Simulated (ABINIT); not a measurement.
# A GW chain in ABINIT: SnS2 (Berndtite-2T), part 2 of 3

Wanted: ground state, empty states, screening and self-energy for SnS2 (Berndtite-2T).

ABINIT 10.8.3; PBE and many-body steps on it, plane waves. Known limits of the many-body steps: not at the basis limit; screening head approximate; coarse k mesh.

So far. Step 2 (Ground state): The gap is indirect, with the least direct gap 0.49 eV higher.

The database entry behind the starting cell differs from later determinations by our own check (c about 0.5 % short), so it need not match the best structure at ambient conditions.

### Step 3. Bands along the symmetry lines

Level of this step: DFT, PBE with spin-orbit coupling, plane waves, norm-conserving pseudopotentials (ABINIT).

The cheap functional maps the bands first; the places of the edges decide which points the dearer methods must see.

run.abi reads:

```
acell 3*1.0 Angstrom
rprim 
  3.639000000016 -0.000000000004 0.000000000000
  -1.819500000005 3.151466444388 0.000000000000
  0.000000000000 0.000000000000 5.868000000000
ntypat 2
znucl 50 16
natom 3
typat 1 2 2
xred 
  0.000000000000 0.000000000000 0.000000000000
  0.333333333333 0.666666666667 0.250000000000
  0.666666666667 0.333333333333 0.750000000000
pp_dirpath "pseudos"
pseudos "Sn.upf, S.upf"
ecut 38
nspinor 2
iscf -2
irdden 1
kptopt 0
nkpt 39
kpt 
  0.00000000 0.00000000 0.00000000
  0.12500000 0.00000000 0.00000000
  0.25000000 0.00000000 0.00000000
  0.37500000 0.00000000 0.00000000
  0.50000000 0.00000000 0.00000000
  0.45833333 0.08333333 0.00000000
  0.41666666 0.16666666 0.00000000
  0.37500000 0.25000000 0.00000000
  0.33333333 0.33333333 0.00000000
  0.25000000 0.25000000 0.00000000
  0.16666666 0.16666666 0.00000000
  0.08333333 0.08333333 0.00000000
  0.00000000 0.00000000 0.00000000
  0.00000000 0.00000000 0.12500000
  0.00000000 0.00000000 0.25000000
  0.00000000 0.00000000 0.37500000
  0.00000000 0.00000000 0.50000000
  0.12500000 0.00000000 0.50000000
  0.25000000 0.00000000 0.50000000
  0.37500000 0.00000000 0.50000000
  0.50000000 0.00000000 0.50000000
  0.45833333 0.08333333 0.50000000
  0.41666666 0.16666666 0.50000000
  0.37500000 0.25000000 0.50000000
  0.33333333 0.33333333 0.50000000
  0.25000000 0.25000000 0.50000000
  0.16666666 0.16666666 0.50000000
  0.08333333 0.08333333 0.50000000
  0.00000000 0.00000000 0.50000000
  0.50000000 0.00000000 0.50000000
  0.50000000 0.00000000 0.37500000
  0.50000000 0.00000000 0.25000000
  0.50000000 0.00000000 0.12500000
  0.50000000 0.00000000 0.00000000
  0.33333333 0.33333333 0.50000000
  0.33333333 0.33333333 0.37500000
  0.33333333 0.33333333 0.25000000
  0.33333333 0.33333333 0.12500000
  0.33333333 0.33333333 0.00000000
istwfk *1
nband 50
nbdbuf 6
tolwfr 1e-08
nstep 40
prtwf 0
prtvol 0
indata_prefix "in"
outdata_prefix "out"
tmpdata_prefix "tmp"
```

The run is started by

```sh
$ OMP_NUM_THREADS=1 mpirun -n 4 abinit run.abi > log
```

Numbers of over 12 decimals in the logs are rounded to 6 here.

The program printed:

```text
.Version 10.8.3 of ABINIT. v10.8.2 released Aug 2026.

 Symmetries : space group P-3 m 1 (#164); Bravais hP (primitive hexag.)
[... echo of the input left out ...]
== DATASET  1 ==================================================================
-   mpi_nproc: 4, omp_nthreads: 1 (-1 if OMP is not activated)

--- !DatasetInfo
iteration_state: {dtset: 1, }
dimensions: {natom: 3, nkpt: 39, mband: 50, nsppol: 1, nspinor: 2, nspden: 1, mpw: 5155, }
cutoff_energies: {ecut:  38.0, pawecutdg:  -1.0, }
electrons: {nelect:   3.40000000E+01, charge:   0.00000000E+00, occopt:   1.00000000E+00, tsmear:   1.00000000E-02, }

 Real(R)+Recip(G) space primitive vectors, cartesian coordinates (Bohr,Bohr^-1):
 R(1)=  6.8767134  0.0000000  0.0000000  G(1)=  0.1454183  0.0839573  0.0000000
 R(2)= -3.4383567  5.9554085  0.0000000  G(2)=  0.0000000  0.1679146  0.0000000
 R(3)=  0.0000000  0.0000000 11.0889129  G(3)=  0.0000000  0.0000000  0.0901802
 Unit cell volume ucvol=  4.5413131E+02 bohr^3
 Angles (23,13,12)=  9.00000000E+01  9.00000000E+01  1.20000000E+02 degrees

 getcut: wavevector=  0.0000  0.0000  0.0000  ngfft=  40  40  64
         ecut(hartree)=     38.000   => boxcut(ratio)=   2.07986

--- Pseudopotential description ------------------------------------------------
- Sn Generated using ONCVPSP code by D. R. Hamann
- 50.00000  22.00000  180506                  znucl, zion, pspdat
12 -101130 2 -1 1668                          pspcod,pspxc,lmax,lloc,mmax
     nproj     2     4     3     0
     spin-orbit psp
        nprojso     4     4     0
  pspatm : epsatm=   27.32337284
         --- l  ekb(1:nproj) -->
             0   -0.678075    9.702687
             1    4.026533   -0.265618   -0.003545    0.000274
             2   -2.337209   -0.597339   -0.000037
  spin-orbit 1    0.545900   -0.136511    0.026545   -0.002101
  spin-orbit 2    0.062527    0.018109   -0.000638   -0.000024
 pspatm: atomic psp has been read  and splines computed

- S Generated using ONCVPSP code by D. R. Hamann
- 16.00000   6.00000  180416                  znucl, zion, pspdat
12 -101130 2 -1 1146                          pspcod,pspxc,lmax,lloc,mmax
     nproj     2     3     2     0
     spin-orbit psp
        nprojso     3     3     0
  pspatm : epsatm=    9.02154350
         --- l  ekb(1:nproj) -->
             0    0.574336    6.763597
             1    3.228904    0.888476    0.000329
             2   -3.547470   -0.986489
  spin-orbit 1    0.096764   -0.027776    0.009511
  spin-orbit 2    0.001615    0.000361   -0.000189
 pspatm: atomic psp has been read  and splines computed

--------------------------------------------------------------------------------

================================================================================
 prteigrs : about to open file out_EIG
 Non-SCF case, kpt    1 (  0.00000  0.00000  0.00000), residuals and eigenvalues=
[...]
7.97E-06  2.55E-05
[...]
Non-SCF case, kpt    3 (  0.25000  0.00000  0.00000), residuals and eigenvalues=
[...]
Non-SCF case, kpt   38 (  0.33333  0.33333  0.12500), residuals and eigenvalues=
[...]
Non-SCF case, kpt   39 (  0.33333  0.33333  0.00000), residuals and eigenvalues=
[...]
4.3070E-01  4.3070E-01  4.3888E-01  4.3888E-01  4.6423E-01  4.6423E-01
  4.6800E-01  4.6800E-01  5.0670E-01  5.0670E-01  5.0776E-01  5.0776E-01
[...]
--- !ResultsGS
iteration_state: {dtset: 1, }
comment   : Summary of ground state results
lattice_vectors:
- [  6.8767134,  -0.0000000,   0.0000000, ]
- [ -3.4383567,   5.9554085,   0.0000000, ]
- [  0.0000000,   0.0000000,  11.0889129, ]
lattice_lengths: [   6.87671,    6.87671,   11.08891, ]
lattice_angles: [ 90.000,  90.000, 120.000, ] # degrees, (23, 13, 12)
lattice_volume:   4.5413131E+02
convergence: {deltae:  0.000E+00, res2:  0.000E+00, residm:  9.999E-09, diffor:  0.000E+00, }
etotal    :  -2.43644852E+02
entropy   :   0.00000000E+00
fermie    :   1.79076928E-01
cartesian_stress_tensor: null
pressure_GPa: null
xred      :
- [  0.0000E+00,   0.0000E+00,   0.0000E+00, Sn]
- [  3.3333E-01,   6.6667E-01,   2.5000E-01,  S]
- [  6.6667E-01,   3.3333E-01,   7.5000E-01,  S]
cartesian_forces: null
force_length_stats: {min: null, max: null, mean: null, }

 Integrated electronic density in atomic spheres:
 ------------------------------------------------
 Atom  Sphere_radius  Integrated_density
[...]
================================================================================

 ----iterations are completed or convergence reached----

 Mean square residual over all n,k,spin=   49.408E-10; max=  99.986E-10
 reduced coordinates (array xred) for    3 atoms
[...]
0.333333333333      0.666666666667      0.250000000000
       0.666666666667      0.333333333333      0.750000000000

 cartesian coordinates (angstrom) at end:
    1      0.000000     0.000000     0.000000
    2      2e-12     2.100978     1.467000
    3      1.819500     1.050489     4.401000
 length scales=  1.889726125908  1.889726125908  1.889726125908 bohr
              =  1.000000000000  1.000000000000  1.000000000000 angstroms
 prteigrs : about to open file out_EIG
 Eigenvalues (hartree) for nkpt=  39  k points:
 kpt#   1, nband= 50, wtk=  1.00000, kpt=  0.0000  0.0000  0.0000 (reduced coord)
[...]
kpt#   2, nband= 50, wtk=  1.00000, kpt=  0.1250  0.0000  0.0000 (reduced coord)
[...]
kpt#   3, nband= 50, wtk=  1.00000, kpt=  0.2500  0.0000  0.0000 (reduced coord)
[...]
kpt#  38, nband= 50, wtk=  1.00000, kpt=  0.3333  0.3333  0.1250 (reduced coord)
[...]
0.62584    0.62849
 kpt#  39, nband= 50, wtk=  1.00000, kpt=  0.3333  0.3333  0.0000 (reduced coord)
[...]
0.12625    0.12625    0.25377    0.25377    0.43070    0.43070    0.43888    0.43888
   0.46423    0.46423    0.46800    0.46800    0.50670    0.50670    0.50776    0.50776
   0.63883    0.64086

== END DATASET(S) ==============================================================
================================================================================

 -outvars: echo values of variables after computation  --------
            nband          50
             nkpt          39
          spgroup         164
 [... the other variables as echoed above ...]

 Calculation completed.
```

Run time: 2.2 min. Hardware: 4 MPI ranks of Arm Neoverse V1, shared host; peak memory 0.59 GiB.

This step gave:

* gap: 1.437 eV
* k of the valence top: 0.0833, 0.0833, 0
* k of the conduction bottom: 0.5, 0, 0.375
* least direct gap: 1.949 eV

The gap is 1.437 eV, −0.023 eV from the run before at this level.

Electronic bands along the path, in eV, zero at the top of the highest filled band:

```tsv
point	band 31	band 32	band 33	band 34	band 35	band 36	band 37	band 38
Γ	-0.37	-0.37	0.00	0.00	1.96	1.96	3.61	3.61
M	-1.06	-1.06	-0.32	-0.32	1.71	1.71	4.45	4.45
K	-1.44	-1.44	-1.44	-1.44	2.03	2.03	6.84	6.84
Γ	-0.37	-0.37	0.00	0.00	1.96	1.96	3.61	3.61
A	-0.28	-0.28	-0.23	-0.23	3.12	3.12	3.68	3.68
L	-0.77	-0.77	-0.67	-0.67	1.49	1.49	4.67	4.67
H	-0.38	-0.38	-0.36	-0.36	3.07	3.07	5.24	5.24
A	-0.28	-0.28	-0.23	-0.23	3.12	3.12	3.68	3.68
jump to L	-0.77	-0.77	-0.67	-0.67	1.49	1.49	4.67	4.67
M	-1.06	-1.06	-0.32	-0.32	1.71	1.71	4.45	4.45
jump to H	-0.38	-0.38	-0.36	-0.36	3.07	3.07	5.24	5.24
K	-1.44	-1.44	-1.44	-1.44	2.03	2.03	6.84	6.84
```

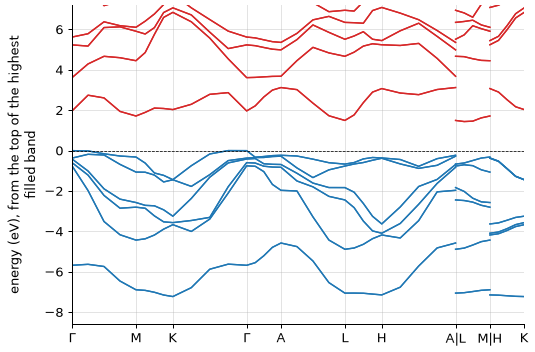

Electronic bands along the path; lines of filled and empty bands in two colours.

### Step 4. Empty states on the mesh, 3×3×2 mesh, 168 bands

The sums over transitions need many empty states on a uniform mesh; this step solves for them.

run.abi reads:

```
acell 3*1.0 Angstrom
rprim 
  3.639000000016 -0.000000000004 0.000000000000
  -1.819500000005 3.151466444388 0.000000000000
  0.000000000000 0.000000000000 5.868000000000
ntypat 2
znucl 50 16
natom 3
typat 1 2 2
xred 
  0.000000000000 0.000000000000 0.000000000000
  0.333333333333 0.666666666667 0.250000000000
  0.666666666667 0.333333333333 0.750000000000
pp_dirpath "pseudos"
pseudos "Sn.upf, S.upf"
ecut 38
nspinor 2
ngkpt 3 3 2
nshiftk 1
shiftk 0 0 0
kptopt 1
chksymbreak 0
iscf -2
irdden 1
istwfk *1
nband 168
nbdbuf 14
tolwfr 1e-09
nstep 60
prtvol 0
indata_prefix "in"
outdata_prefix "out"
tmpdata_prefix "tmp"
```

The program printed:

```text
.Version 10.8.3 of ABINIT. v10.8.2 released Aug 2026.

 Symmetries : space group P-3 m 1 (#164); Bravais hP (primitive hexag.)
[... echo of the input left out ...]
== DATASET  1 ==================================================================
-   mpi_nproc: 4, omp_nthreads: 1 (-1 if OMP is not activated)

--- !DatasetInfo
iteration_state: {dtset: 1, }
dimensions: {natom: 3, nkpt: 6, mband: 168, nsppol: 1, nspinor: 2, nspden: 1, mpw: 5155, }
cutoff_energies: {ecut:  38.0, pawecutdg:  -1.0, }
electrons: {nelect:   3.40000000E+01, charge:   0.00000000E+00, occopt:   1.00000000E+00, tsmear:   1.00000000E-02, }

 Real(R)+Recip(G) space primitive vectors, cartesian coordinates (Bohr,Bohr^-1):
 R(1)=  6.8767134  0.0000000  0.0000000  G(1)=  0.1454183  0.0839573  0.0000000
 R(2)= -3.4383567  5.9554085  0.0000000  G(2)=  0.0000000  0.1679146  0.0000000
 R(3)=  0.0000000  0.0000000 11.0889129  G(3)=  0.0000000  0.0000000  0.0901802
 Unit cell volume ucvol=  4.5413131E+02 bohr^3
 Angles (23,13,12)=  9.00000000E+01  9.00000000E+01  1.20000000E+02 degrees

 getcut: wavevector=  0.0000  0.0000  0.0000  ngfft=  40  40  64
         ecut(hartree)=     38.000   => boxcut(ratio)=   2.07986

--- Pseudopotential description ------------------------------------------------
- Sn Generated using ONCVPSP code by D. R. Hamann
- 50.00000  22.00000  180506                  znucl, zion, pspdat
12 -101130 2 -1 1668                          pspcod,pspxc,lmax,lloc,mmax
     nproj     2     4     3     0
     spin-orbit psp
        nprojso     4     4     0
  pspatm : epsatm=   27.32337284
         --- l  ekb(1:nproj) -->
             0   -0.678075    9.702687
             1    4.026533   -0.265618   -0.003545    0.000274
             2   -2.337209   -0.597339   -0.000037
  spin-orbit 1    0.545900   -0.136511    0.026545   -0.002101
  spin-orbit 2    0.062527    0.018109   -0.000638   -0.000024
 pspatm: atomic psp has been read  and splines computed

- S Generated using ONCVPSP code by D. R. Hamann
- 16.00000   6.00000  180416                  znucl, zion, pspdat
12 -101130 2 -1 1146                          pspcod,pspxc,lmax,lloc,mmax
     nproj     2     3     2     0
     spin-orbit psp
        nprojso     3     3     0
  pspatm : epsatm=    9.02154350
         --- l  ekb(1:nproj) -->
             0    0.574336    6.763597
             1    3.228904    0.888476    0.000329
             2   -3.547470   -0.986489
  spin-orbit 1    0.096764   -0.027776    0.009511
  spin-orbit 2    0.001615    0.000361   -0.000189
 pspatm: atomic psp has been read  and splines computed

--------------------------------------------------------------------------------

================================================================================
 prteigrs : about to open file out_EIG
 Non-SCF case, kpt    1 (  0.00000  0.00000  0.00000), residuals and eigenvalues=
  3.89E-10  5.39E-10  2.81E-10  3.27E-10  3.30E-10  4.89E-10  3.41E-10  8.62E-10
  7.29E-11  1.03E-10  6.18E-11  8.27E-11  6.22E-11  1.03E-10  7.25E-11  9.68E-11
  6.56E-11  8.64E-11  2.99E-10  5.47E-10  4.64E-10  6.20E-10  3.61E-10  4.77E-10
[...]
-4.5579E+00 -4.5579E+00 -3.1266E+00 -3.1266E+00 -2.8485E+00 -2.8485E+00
 -2.8484E+00 -2.8484E+00 -6.1384E-01 -6.1384E-01 -6.1265E-01 -6.1265E-01
 -5.7660E-01 -5.7660E-01 -5.7479E-01 -5.7479E-01 -5.7456E-01 -5.7456E-01
[...]
1.9678E+00  1.9678E+00  1.9717E+00  1.9717E+00  1.9723E+00  1.9723E+00
  2.0121E+00  2.0131E+00  2.0228E+00  2.0231E+00  2.0256E+00  2.0329E+00
 prteigrs : prtvol=0 or 1, do not print more k-points.

--- !ResultsGS
iteration_state: {dtset: 1, }
comment   : Summary of ground state results
lattice_vectors:
- [  6.8767134,  -0.0000000,   0.0000000, ]
- [ -3.4383567,   5.9554085,   0.0000000, ]
- [  0.0000000,   0.0000000,  11.0889129, ]
lattice_lengths: [   6.87671,    6.87671,   11.08891, ]
lattice_angles: [ 90.000,  90.000, 120.000, ] # degrees, (23, 13, 12)
lattice_volume:   4.5413131E+02
convergence: {deltae:  0.000E+00, res2:  0.000E+00, residm:  9.995E-10, diffor:  0.000E+00, }
etotal    :  -2.43644852E+02
entropy   :   0.00000000E+00
fermie    :   1.79076928E-01
cartesian_stress_tensor: null
pressure_GPa: null
xred      :
- [  0.0000E+00,   0.0000E+00,   0.0000E+00, Sn]
- [  3.3333E-01,   6.6667E-01,   2.5000E-01,  S]
- [  6.6667E-01,   3.3333E-01,   7.5000E-01,  S]
cartesian_forces: null
force_length_stats: {min: null, max: null, mean: null, }

 Integrated electronic density in atomic spheres:
 ------------------------------------------------
 Atom  Sphere_radius  Integrated_density
[...]
================================================================================

 ----iterations are completed or convergence reached----

 Mean square residual over all n,k,spin=   45.301E-11; max=  99.953E-11
 reduced coordinates (array xred) for    3 atoms
[...]
0.333333333333      0.666666666667      0.250000000000
       0.666666666667      0.333333333333      0.750000000000

 cartesian coordinates (angstrom) at end:
    1      0.000000     0.000000     0.000000
    2      2e-12     2.100978     1.467000
    3      1.819500     1.050489     4.401000
 length scales=  1.889726125908  1.889726125908  1.889726125908 bohr
              =  1.000000000000  1.000000000000  1.000000000000 angstroms
 prteigrs : about to open file out_EIG
 Eigenvalues (hartree) for nkpt=   6  k points:
 kpt#   1, nband=168, wtk=  0.05556, kpt=  0.0000  0.0000  0.0000 (reduced coord)
[...]
1.86921    1.86921    1.96207    1.96207    1.96783    1.96783    1.97170    1.97170
   1.97231    1.97231    2.01209    2.01315    2.02280    2.02308    2.02560    2.03290
 prteigrs : prtvol=0 or 1, do not print more k-points.

== END DATASET(S) ==============================================================
================================================================================

 -outvars: echo values of variables after computation  --------
            nband         168
             nkpt           6
          spgroup         164
 [... the other variables as echoed above ...]

 Calculation completed.
```

It took 2.5 min on 4 MPI ranks; peak memory 0.5 GiB; 9.9 min of CPU time.

Numbers from this step:

* gap: 1.900 eV
* k of the valence top: 0, 0, 0
* k of the conduction bottom: 0.3333, 0, 0.5
* least direct gap: 1.966 eV
* k points computed: 6
* lowest point of the top converged band, above the valence top: 45.99 eV

On this mesh the gap is 1.900 eV. The earlier step found 1.459 eV, so this mesh misses an edge.

### Step 5. Screening, 3×3×2 mesh, 154 bands, screening to 119.7 eV

The RPA dielectric matrix is built and inverted for each q.

This step: RPA screening on PBE with spin-orbit coupling, plane waves, norm-conserving pseudopotentials.

run.abi, as its differences from that of step 4:

```diff
@@ -22,10 +22,11 @@
 chksymbreak 0
-iscf -2
-irdden 1
 istwfk *1
-nband 168
-nbdbuf 14
-tolwfr 1e-09
-nstep 60
-prtvol 0
+occopt 1
+irdwfk 1
+optdriver 3
+nband 154
+ecuteps 4.4
+inclvkb 0
+awtr 1
+symchi 1
 indata_prefix "in"
```

The program printed:

```text
.Version 10.8.3 of ABINIT. v10.8.2 released Aug 2026.

 Symmetries : space group P-3 m 1 (#164); Bravais hP (primitive hexag.)
[... echo of the input left out ...]
== DATASET  1 ==================================================================
-   mpi_nproc: 4, omp_nthreads: 1 (-1 if OMP is not activated)

--- !DatasetInfo
iteration_state: {dtset: 1, }
dimensions: {natom: 3, nkpt: 6, mband: 154, nsppol: 1, nspinor: 2, nspden: 1, mpw: 5155, }
cutoff_energies: {ecut:  38.0, pawecutdg:  -1.0, }
electrons: {nelect:   3.40000000E+01, charge:   0.00000000E+00, occopt:   1.00000000E+00, tsmear:   1.00000000E-02, }

 SCREENING: Calculation of the susceptibility and dielectric matrices

 Based on a program developped by R.W. Godby, V. Olevano, G. Onida, and L. Reining.
 Incorporated in ABINIT by V. Olevano, G.-M. Rignanese, and M. Torrent.
.Using double precision arithmetic ; gwpc =  8

[... cell and pseudopotentials left out ...]
--------------------------------------------------------------------------------

 ==== K-mesh for the wavefunctions ====
 Number of points in the irreducible wedge :     6
[... list of points left out ...]
 Together with 12 symmetry operations and time-reversal symmetry
 yields    18 points in the full Brillouin Zone.

 ==== Q-mesh for the screening function ====
 Number of points in the irreducible wedge :     6
[... list of points left out ...]
 Together with 12 symmetry operations and time-reversal symmetry
 yields    18 points in the full Brillouin Zone.

 setmesh: FFT mesh size selected  =    24x   24x   45
          total number of points  =        25920

 vcoul_init : cutoff-mode = AUXILIARY_FUNCTION
 q-points for optical limit:   1
     1)      0.000010    0.000020    0.000030

- screening: taking advantage of time-reversal symmetry
- Maximum band index for partially occupied states nbvw = 34
- Remaining bands to be divided among processors   nbcw = 120
- Number of bands treated by each node ~30

 Number of electrons calculated from density =   34.0000; Expected =   34.0000
 average of density, n =  0.074868
 r_s =    1.4719
 omega_plasma =   26.3939 [eV]

 calculating chi0 at frequencies [eV] :
  1    0.000000E+00    0.000000E+00
  2    0.000000E+00    2.639395E+01

--------------------------------------------------------------------------------
  q-point number  1        q = ( 0.000000, 0.000000, 0.000000) [r.l.u.]
--------------------------------------------------------------------------------
[... chi0 elements left out ...]
 For q-point:  0.000010 0.000020 0.000030
  dielectric constant =  12.2698
  dielectric constant without local fields =  14.4361

  Average fulfillment of the sum rule on Im[epsilon] for q-point    1 :     48.78  [%]
[... wings left out ...]
  q-point number  2        q = ( 0.333333, 0.000000, 0.000000) [r.l.u.]
--------------------------------------------------------------------------------
[... chi0 elements left out ...]
  Average fulfillment of the sum rule on Im[epsilon] for q-point    2 :     54.23  [%]

 [... 4 further q-points ...]
```

Run time: 80 s. Hardware: 4 MPI ranks; peak memory 1.7 GiB; 5.3 min of CPU time.

This step gave:

```yaml
eps_infinity_with_local_fields_on_this_mesh_along_the_program_s_q_direction: 12.27
the_same_without_local_fields: 14.44
plasma_frequency: 26.39 eV
plane_waves_in_the_screening_matrix: 197
```

Local fields lower ε∞ by 15 %. On a Γ-centred mesh this coarse the value itself is usually too large, while a short band sum pulls it down.

(Continued in part 3 of 3.)

[Paths, hosts, dates, memory and timing lines, banners, echoed tables and standing remarks are left out of the program output.]

[Logs are printed without paths, hosts, clocks, repeated set-up lines and the standing remarks that a program may print on its own settings, such as how far it seeks lower states.]

[Runs of the session that timed out or met a known fault of the program may be left out.]

[Hosts, paths, dates, database ids (printed as entryN), source tags and the programs' standing remarks are cut or masked in the printed files.]

[G0W0 gaps are taken among the corrected bands and points alone; a level outside them can change the order at an edge.]

[Where the unnamed code stands beside ABINIT at settings called matched, ABINIT's density can come from a denser mesh and the files from another edition; pairs whose starting gaps differed by over 0.03 eV were left out, so agreement reads better than it is.]
